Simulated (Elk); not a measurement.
# Fe: density of states by spin

Fe, cubic, space group Im3̄m (No. 229); a = 2.860 Å. Calculated in Elk with the PBE functional (16 × 16 × 16 k-points). Zero is the Fermi level. The minority spin is drawn to the left.

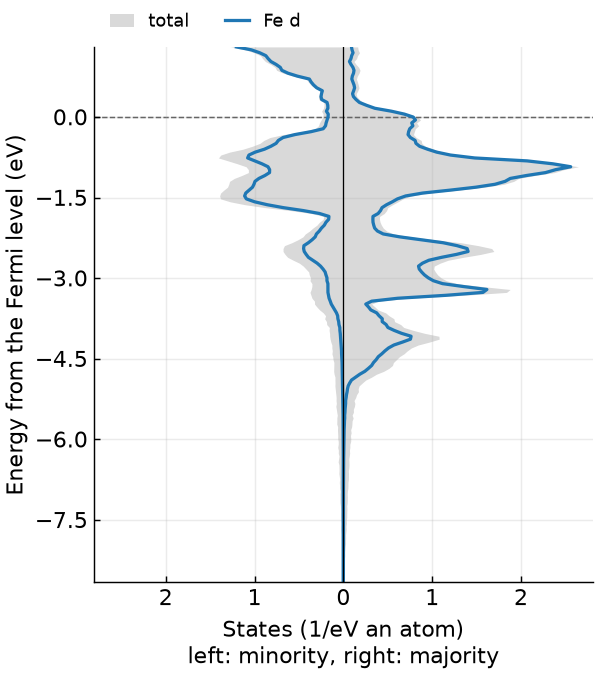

The majority spin holds 2.24 more electrons an atom than the minority spin, so the spin moment is 2.24 μB. At the Fermi level the majority spin has 0.84 and the minority spin 0.23 states per eV and atom, 3.6 times as many in the majority spin. Of the few simple magnetic orders tried, parallel moments have the lowest energy. The curves by orbital count only what lies inside spheres round the atoms.

The run (Elk, PBE, LAPW, spin-polarised, Fe, 1 atom, k-mesh 16×16×16) took 97 s on 2 threads of Intel Xeon Platinum 8488C (Sapphire Rapids), shared host.
